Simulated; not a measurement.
# YNb₆Sn₆: what Al Kα photoemission sees of the valence band

YNb₆Sn₆, hexagonal, space group P6/mmm (No. 191), a = 5.750 Å and c = 9.500 Å. Computed with RPBE (a plane-wave cutoff of 420 eV and 6 × 6 × 4 k-points); the density of states was taken on 12 × 12 × 6 k-points. Each shell's density of states is weighted with its atomic cross section and its angular factor (unpolarised light, analyser at 45°) and broadened (Gaussian of 0.6 eV, Lorentzian of 0.05 eV growing by 0.05 eV per eV of depth).

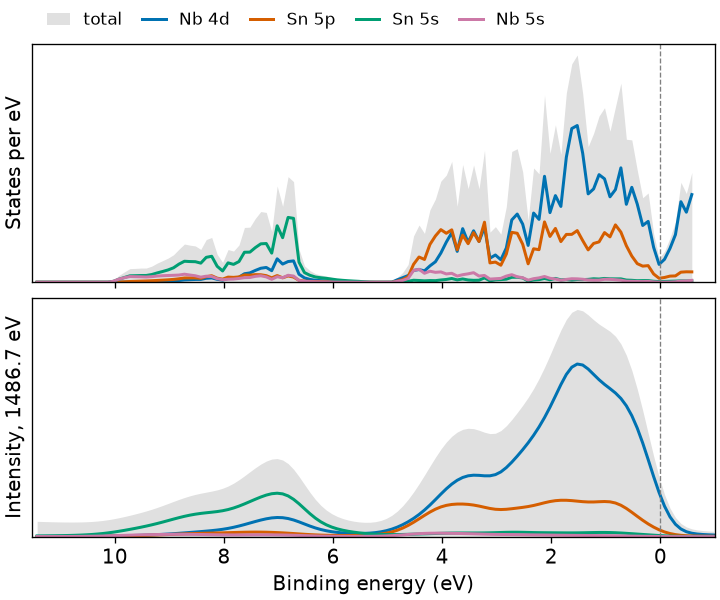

Of the filled states in the plot 47 % are Nb 4d, but they give 60 % of the intensity that these states yield at 1486.7 eV, since their cross section per electron is the larger one. In the plot the spectrum peaks at 1.5 eV (Nb 4d, 76 %), 3.5 eV (Nb 4d, 56 %) and 7.0 eV (Sn 5s, 56 %). Other strong lines lie outside the plot: Sn 4d at 20.9 eV and Nb 4p at 30.8 eV. Measured levels of such inner shells lie deeper. Spin–orbit coupling, left out here, splits the Sn 4d line. With the lifetime broadening chosen here, their tails reach into the plot and count in the shares.

Measured spectra hold satellites and a background too, and their peaks are shifted by self-energy effects. Spin–orbit coupling is left out; with Sn it would split and shift some states.

Run time: 47 s on 4 threads of Intel Xeon at 2.60GHz (Ice Lake), shared host (SCF, bands and DOS, RPBE, YNb6Sn6, 13 atoms, k-mesh 6×6×4, cutoff 420 eV, dense mesh 12×12×6).
